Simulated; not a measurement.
## Nudged elastic band, with input and output: CH5BF2S

The run: nudged elastic band of CH5BF2S. Method and program: RKS PBE0-D4/def2-SVP.

Figures and captions count atoms from 1; the log counts them from 0 in places.

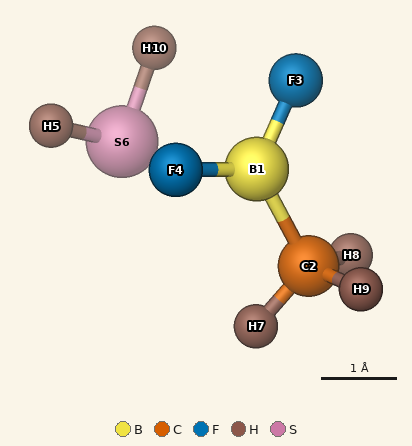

**Figure 1.** The structure as given in the input (ball-and-stick view, seen at a tilt; atoms are numbered from 1 in the order of the input). Bond lengths as drawn: B–C 1.55 Å, B–F 1.33 Å, C–H 1.09 to 1.10 Å and H–S 1.34 Å.

### Input
```yaml
crystal:
  periodic: [false, false, false]
  atoms:
    - {symbol: B, position_ang: [-0.478174, 0.689551, -0.377565]}
    - {symbol: C, position_ang: [0.585149, 0.179658, -1.390589]}
    - {symbol: F, position_ang: [-1.723669, 0.230608, -0.371244]}
    - {symbol: F, position_ang: [-0.239937, 1.703508, 0.445235]}
    - {symbol: H, position_ang: [0.189745, -0.210550, 2.708846]}
    - {symbol: S, position_ang: [0.234410, -1.322706, 1.959247]}
    - {symbol: H, position_ang: [1.600011, 0.306998, -1.012955]}
    - {symbol: H, position_ang: [0.424719, -0.865661, -1.655839]}
    - {symbol: H, position_ang: [0.505236, 0.765585, -2.313968]}
    - {symbol: H, position_ang: [-1.097689, -1.476993, 2.008832]}
basis:
  gaussian: {orbitals: def2-SVP}
hamiltonian: {xc: pbe0, dispersion: d4}
neb:
  images: 5
  climbing: true
  max_iterations: 40
  initial_path: idpp
  final_atoms:
    - {symbol: B, position_ang: [-1.511344, 0.365346, 0.688175]}
    - {symbol: C, position_ang: [1.328682, -0.210644, -1.169476]}
    - {symbol: F, position_ang: [-2.162618, 0.051926, -0.413859]}
    - {symbol: F, position_ang: [-1.046131, 1.593500, 0.811511]}
    - {symbol: H, position_ang: [1.289481, -0.923346, -0.345525]}
    - {symbol: S, position_ang: [-1.304774, -0.882707, 1.969725]}
    - {symbol: H, position_ang: [1.346879, 0.805611, -0.775615]}
    - {symbol: H, position_ang: [2.230084, -0.385806, -1.755863]}
    - {symbol: H, position_ang: [0.453562, -0.340001, -1.806153]}
    - {symbol: H, position_ang: [-0.624019, -0.073879, 2.797079]}
```

Machine: 4 threads of Arm Neoverse N1, 23 GiB of memory available, shared host.

Launched with:
```bash
dft run in.yaml --threads 4 --pin off --events-out ev --progress --plain --max-ram 9574MiB
```

### Log
```
Functional definition: PBE0
  name "PBE0"
  cite "Adamo & Barone, J. Chem. Phys. 110, 6158 (1999) doi:10.1063/1.478522"
  cite "Perdew, Burke & Ernzerhof, Phys. Rev. Lett. 77, 3865 (1996) doi:10.1103/PhysRevLett.77.3865"
  parent pbe
  parameter a = 0.25
  parameter kappa = 0.804
  parameter beta = 0.06672455060314922
  exchange = (1 - a)*pbe_x(kappa = kappa, mu = beta*pi^2/3) + a*exact_x
  correlation = pbe_c(beta = beta)
1057 factors; integrals over basis functions are off by at most 3.1e-4 eV
mean field evaluation 1: about -18042.7787 eV, gradient 4.8e1 eV
mean field evaluation 2: about -18042.3637 eV, gradient 5.1e1 eV
mean field evaluation 4: about -18047.4493 eV, gradient 1.3e0 eV
mean field evaluation 8: about -18047.5036 eV, gradient 3.4e-2 eV
mean field -18047.50356597 eV, -663.2335230122 hartree, gradient 3.6e-5 eV, S^2 0.000000; 0 other end points of the search recorded, 0 dependent functions left out
the calculation of the forces begins
reference -18047.50359217 eV, -663.2335239750 hartree; 25, 25 occupied and 74, 74 virtual orbitals, 1057 factors
1057 factors; integrals over basis functions are off by at most 1.1e-3 eV
mean field evaluation 16: about -18041.6539 eV, gradient 5.7e1 eV
mean field -18047.95938915 eV, -663.2502742051 hartree, gradient 3.5e-6 eV, S^2 0.000000; 0 other end points of the search recorded, 0 dependent functions left out
[... from here on the field's lines of each further geometry are left out, up to the last ...]
WARN: NEB end point (image 0): max|allowed force component| = 2.770e-1 eV/Å (the criterion of neb.relax_end_points is 1.000e-2). That is over neb.f_tol: it is no minimum, so the barrier can be far off. Relax it first
WARN: NEB end point (image 6): max|allowed force component| = 2.473e-1 eV/Å (the criterion of neb.relax_end_points is 1.000e-2). That is over neb.f_tol: it is no minimum, so the barrier can be far off. Relax it first
NEB iter   1: max|band force component| = 3.867e0 eV/Å  barrier→ = 7.0764 eV  barrier← = 7.5217 eV  Δτ_max = 0.2000 Å  (194 SCF iters)
NEB iter   2: max|band force component| = 3.127e0 eV/Å  barrier→ = 5.1424 eV  barrier← = 5.5877 eV  Δτ_max = 0.2000 Å  (161 SCF iters)
NEB iter   3: max|band force component| = 3.450e0 eV/Å  barrier→ = 4.0531 eV  barrier← = 4.4985 eV  Δτ_max = 0.1018 Å  (159 SCF iters)
NEB iter   4: max|band force component| = 3.603e0 eV/Å  barrier→ = 3.4374 eV  barrier← = 3.8828 eV  Δτ_max = 0.2000 Å  (145 SCF iters)
NEB iter   5: max|band force component| = 5.393e0 eV/Å  barrier→ = 2.4131 eV  barrier← = 2.8584 eV  Δτ_max = 0.1009 Å  (145 SCF iters)
NEB iter   6: max|band force component| = 1.851e0 eV/Å  barrier→ = 1.9209 eV  barrier← = 2.3663 eV  Δτ_max = 0.2000 Å  (145 SCF iters)
NEB iter   7: max|band force component| = 1.085e0 eV/Å  barrier→ = 1.1951 eV  barrier← = 1.6404 eV  Δτ_max = 0.2000 Å  (147 SCF iters)
NEB iter   8: max|band force component| = 2.859e0 eV/Å  barrier→ = 0.9556 eV  barrier← = 1.4009 eV  Δτ_max = 0.1021 Å  (141 SCF iters)
NEB iter   9: max|band force component| = 1.002e0 eV/Å  barrier→ = 1.0267 eV  barrier← = 1.4721 eV  Δτ_max = 0.2000 Å  (145 SCF iters)
NEB iter  10: max|band force component| = 6.175e-1 eV/Å  barrier→ = 0.8155 eV  barrier← = 1.2609 eV  Δτ_max = 0.1969 Å  (142 SCF iters)
NEB iter  11: max|band force component| = 7.149e-1 eV/Å  barrier→ = 0.5671 eV  barrier← = 1.0125 eV  Δτ_max = 0.0971 Å  (142 SCF iters)
NEB iter  12: max|band force component| = 1.144e0 eV/Å  barrier→ = 0.5125 eV  barrier← = 0.9579 eV  CI = image 4  Δτ_max = 0.0988 Å  (146 SCF iters)
NEB iter  13: max|band force component| = 1.480e0 eV/Å  barrier→ = 0.7615 eV  barrier← = 1.2068 eV  CI = image 4  Δτ_max = 0.0491 Å  (142 SCF iters)
NEB iter  14: max|band force component| = 1.164e0 eV/Å  barrier→ = 0.8600 eV  barrier← = 1.3053 eV  CI = image 4  Δτ_max = 0.0989 Å  (139 SCF iters)
NEB iter  15: max|band force component| = 1.151e0 eV/Å  barrier→ = 1.1157 eV  barrier← = 1.5610 eV  CI = image 4  Δτ_max = 0.1985 Å  (142 SCF iters)
NEB iter  16: max|band force component| = 9.206e-1 eV/Å  barrier→ = 1.5692 eV  barrier← = 2.0146 eV  CI = image 4  Δτ_max = 0.1955 Å  (149 SCF iters)
NEB iter  17: max|band force component| = 1.339e0 eV/Å  barrier→ = 1.4971 eV  barrier← = 1.9424 eV  CI = image 4  Δτ_max = 0.0971 Å  (142 SCF iters)
NEB iter  18: max|band force component| = 3.686e-1 eV/Å  barrier→ = 1.4756 eV  barrier← = 1.9209 eV  CI = image 4  Δτ_max = 0.0803 Å  (129 SCF iters)
NEB iter  19: max|band force component| = 2.527e-1 eV/Å  barrier→ = 1.4585 eV  barrier← = 1.9038 eV  CI = image 4  Δτ_max = 0.0767 Å  (145 SCF iters)
NEB iter  20: max|band force component| = 1.590e-1 eV/Å  barrier→ = 1.4478 eV  barrier← = 1.8932 eV  CI = image 4  Δτ_max = 0.0442 Å  (144 SCF iters)
NEB iter  21: max|band force component| = 9.489e-2 eV/Å  barrier→ = 1.4464 eV  barrier← = 1.8918 eV  CI = image 4  Δτ_max = 0.0536 Å  (145 SCF iters)
NEB iter  22: max|band force component| = 1.058e-1 eV/Å  barrier→ = 1.4457 eV  barrier← = 1.8910 eV  CI = image 4  Δτ_max = 0.0268 Å  (138 SCF iters)
NEB iter  23: max|band force component| = 8.264e-2 eV/Å  barrier→ = 1.4456 eV  barrier← = 1.8909 eV  CI = image 4  Δτ_max = 0.0268 Å  (133 SCF iters)
NEB iter  24: max|band force component| = 6.829e-2 eV/Å  barrier→ = 1.4455 eV  barrier← = 1.8908 eV  CI = image 4  Δτ_max = 0.0176 Å  (138 SCF iters)
the calculation of the forces begins
reference -18046.05412395 eV, -663.1802570003 hartree; 25, 25 occupied and 74, 74 virtual orbitals, 1057 factors
these checks for a lower state are left out or cut short: stability, starts, cluster_reference, orbital_swaps, neighbouring_geometries, increment
1057 factors; integrals over basis functions are off by at most 9.1e-4 eV
mean field -18046.02560930 eV, -663.1792091063 hartree, gradient 4.0e-6 eV, S^2 0.000000; 0 other end points of the search recorded, 0 dependent functions left out
the calculation of the forces begins
reference -18046.02563320 eV, -663.1792099845 hartree; 25, 25 occupied and 74, 74 virtual orbitals, 1057 factors
NEB iter  25: max|band force component| = 2.241e-2 eV/Å  barrier→ = 1.4455 eV  barrier← = 1.8908 eV  CI = image 4  CI's point: of a kind that is not told: the force calls were inconclusive, a negative curvature could not be distinguished from the path's own, the only one lies far off the path, or fixed occupations may fill a level only in part  Δτ_max = 0.0000 Å  (1088 SCF iters)
```

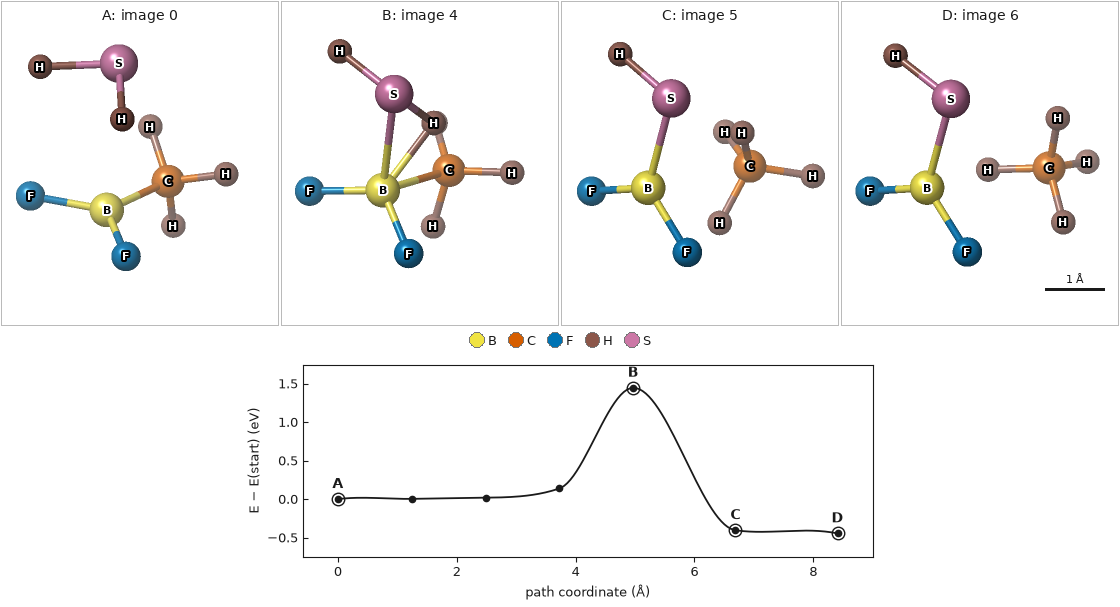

**Figure 2.** Images of the last band (counted from 0; ball-and-stick, seen at a tilt) above the energy along the path; the line is a cubic interpolation that uses the forces. The highest image is number 4, 1.445 eV above the start and 1.891 eV above the end (the climbing image); the end lies 0.445 eV below the start. The path is 8.41 Å long. The band converged in 25 iterations. The end points carry forces over 0.1 eV/Å, so they aren't fully relaxed minima and the barriers are approximate.

```
Total energy: -18046.19940187 eV, -663.1855958653 hartree
Atom 0 at    -0.754086     0.249824    -0.193385 Å, force    -0.001806    -0.001142    -0.003569 eV/Å
Atom 1 at     0.952237     0.111420    -0.558865 Å, force    -0.003537     0.004698     0.003215 eV/Å
Atom 2 at    -1.450106    -0.105160    -1.289720 Å, force     0.005956     0.002251     0.008502 eV/Å
Atom 3 at    -0.977159     1.459449     0.357451 Å, force     0.002709    -0.003306    -0.000124 eV/Å
Atom 4 at     0.210801    -0.667503     0.366575 Å, force    -0.002892     0.001380    -0.005476 eV/Å
Atom 5 at    -1.074471    -1.219993     1.242965 Å, force    -0.000856    -0.000431     0.000788 eV/Å
Atom 6 at     1.684197     0.429390     0.196439 Å, force    -0.003504     0.001369    -0.000048 eV/Å
Atom 7 at     1.302949    -0.780587    -1.096062 Å, force     0.002233    -0.001065    -0.001007 eV/Å
Atom 8 at     0.858600     0.926672    -1.295055 Å, force     0.001715    -0.003720    -0.002344 eV/Å
Atom 9 at    -0.753161    -0.403514     2.269655 Å, force    -0.000018    -0.000034     0.000061 eV/Å
Dipole moment:     0.589165    -0.055207     0.159687 e Å
```

### The last band as extended XYZ (Å, eV, eV/Å)
```
10
Properties=species:S:1:pos:R:3:forces:R:3 image=0 energy=-18047.64484
B    -0.4782    0.6896   -0.3776   -0.0056  -0.0330   0.0668
C     0.5851    0.1797   -1.3906   -0.1248   0.0646   0.1112
F    -1.7237    0.2306   -0.3712   -0.0250   0.0012   0.0126
F    -0.2399    1.7035    0.4452   -0.0099   0.0166   0.0212
H     0.1897   -0.2105    2.7088   -0.0080   0.1758   0.1050
S     0.2344   -1.3227    1.9592    0.1986  -0.1172  -0.1521
H     1.6000    0.3070   -1.0130    0.2635   0.0330   0.1091
H     0.4247   -0.8657   -1.6558   -0.0473  -0.2770  -0.0605
H     0.5052    0.7656   -2.3140   -0.0370   0.1536  -0.2118
H    -1.0977   -1.4770    2.0088   -0.2045  -0.0175  -0.0017
10
Properties=species:S:1:pos:R:3:forces:R:3 image=1 energy=-18047.64147
B    -0.5998    0.5588   -0.4277   -0.0048   0.0014  -0.0019
C     0.6776    0.2492   -1.2671    0.0004   0.0011  -0.0012
F    -1.7794    0.0239   -0.7189    0.0065   0.0014   0.0049
F    -0.6198    1.5185    0.4936    0.0039  -0.0009   0.0011
H     0.6738   -0.5395    2.3920   -0.0029   0.0067   0.0047
S    -0.0931   -1.4390    1.7412    0.0031  -0.0008  -0.0010
H     1.6012    0.4665   -0.7133    0.0010  -0.0018  -0.0027
H     0.6943   -0.7926   -1.6155   -0.0018   0.0003  -0.0026
H     0.6714    0.8951   -2.1629   -0.0007  -0.0015   0.0002
H    -1.2262   -0.9410    2.2787   -0.0047  -0.0058  -0.0015
10
Properties=species:S:1:pos:R:3:forces:R:3 image=2 energy=-18047.62708
B    -0.7034    0.5484   -0.5198    0.0012  -0.0155   0.0086
C     0.7273    0.3160   -1.0986   -0.0025   0.0006  -0.0042
F    -1.7764   -0.0123   -1.0589    0.0005   0.0074  -0.0038
F    -0.9410    1.4620    0.4180    0.0034   0.0078  -0.0047
H     0.8287   -1.1732    1.9418    0.0059  -0.0006   0.0132
S    -0.4564   -1.4957    1.6862    0.0021  -0.0039   0.0016
H     1.5172    0.5718   -0.3793   -0.0009   0.0006  -0.0028
H     0.8631   -0.7183   -1.4444   -0.0037   0.0041  -0.0032
H     0.8579    0.9716   -1.9775    0.0014   0.0027  -0.0039
H    -0.9171   -0.4703    2.4325   -0.0074  -0.0031  -0.0008
10
Properties=species:S:1:pos:R:3:forces:R:3 image=3 energy=-18047.50609
B    -0.7130    0.5070   -0.4813    0.0293   0.0741  -0.1020
C     0.8000    0.2988   -0.8364   -0.0307   0.0405  -0.0254
F    -1.6698   -0.0676   -1.1941   -0.0268   0.0365  -0.0244
F    -1.0862    1.4703    0.3557   -0.0257   0.0114  -0.0145
H     0.4371   -1.2657    1.0108    0.0402  -0.1699   0.1770
S    -0.7567   -1.4289    1.6169    0.0401  -0.0560   0.0610
H     1.4900    0.5548   -0.0185   -0.0522   0.0154  -0.0095
H     1.0314   -0.7064   -1.2184   -0.0493   0.0231  -0.0075
H     1.0104    1.0050   -1.6570    0.0864   0.0329  -0.0755
H    -0.5434   -0.3675    2.4222   -0.0112  -0.0080   0.0208
10
Properties=species:S:1:pos:R:3:forces:R:3 image=4 energy=-18046.19938
B    -0.7541    0.2498   -0.1934   -0.0018  -0.0011  -0.0036
C     0.9522    0.1114   -0.5589   -0.0035   0.0047   0.0032
F    -1.4501   -0.1052   -1.2897    0.0060   0.0023   0.0085
F    -0.9772    1.4594    0.3575    0.0027  -0.0033  -0.0001
H     0.2108   -0.6675    0.3666   -0.0029   0.0014  -0.0055
S    -1.0745   -1.2200    1.2430   -0.0009  -0.0004   0.0008
H     1.6842    0.4294    0.1964   -0.0035   0.0014   0.0000
H     1.3029   -0.7806   -1.0961    0.0022  -0.0011  -0.0010
H     0.8586    0.9267   -1.2951    0.0017  -0.0037  -0.0023
H    -0.7532   -0.4035    2.2697    0.0000   0.0000   0.0001
10
Properties=species:S:1:pos:R:3:forces:R:3 image=5 energy=-18048.04884
B    -1.5039    0.2988    0.0498   -0.0707   0.0024   0.0267
C     1.4766   -0.1197   -0.5633    0.0465  -0.0136  -0.0033
F    -1.7807    0.0433   -1.2125   -0.0369   0.0077   0.0138
F    -1.0807    1.5068    0.3700   -0.0162  -0.0017   0.0093
H     0.7418   -0.6461    0.0609    0.0543   0.0025  -0.0316
S    -1.7579   -0.9876    1.2919   -0.0500   0.0113   0.0085
H     2.2059    0.3742    0.0912    0.0462   0.0038  -0.0188
H     1.9790   -0.8560   -1.2023    0.0611   0.0027  -0.0175
H     0.9847    0.6329   -1.1925   -0.0010  -0.0200   0.0059
H    -1.2648   -0.2466    2.3066   -0.0333   0.0050   0.0069
10
Properties=species:S:1:pos:R:3:forces:R:3 image=6 energy=-18048.09018
B    -1.3392    0.9253    0.4914   -0.0310   0.0057  -0.0819
C     1.3191   -0.6952   -0.9768    0.0032  -0.0003   0.0010
F    -1.8589    0.9367   -0.7197    0.0182  -0.0042  -0.0060
F    -0.4564    1.8551    0.8015    0.0315  -0.0057   0.0280
H     0.8593   -1.3557   -0.2414   -0.1352  -0.1608   0.1982
S    -1.8679   -0.3379    1.6607   -0.0945  -0.0769  -0.1112
H     1.6679    0.2139   -0.4868    0.0705   0.2473   0.1348
H     2.1653   -1.2027   -1.4388    0.2324  -0.1403  -0.1250
H     0.5891   -0.4392   -1.7446   -0.2101   0.0770  -0.1857
H    -1.0785    0.0998    2.6543    0.1152   0.0581   0.1477
```

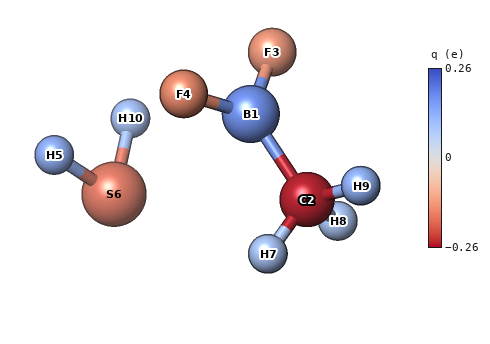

**Figure 3.** Mulliken charges, as the colour of each atom (ball-and-stick view, seen at a tilt; atoms are numbered from 1 in the order of the input). By element: B +0.17, C −0.25, F −0.14, H +0.08 to +0.14 and S −0.18 e.

### Results in brief

| quantity | value |
| --- | --- |
| outcome | converged |
| highest image above the start | 1.446 eV |
| highest image above the end | 1.891 eV |
| dipole moment (one image of the band) | 2.94 D |
| wall time | 5.2 min (CPU time 19 min) |
| peak memory | 0.48 GiB |
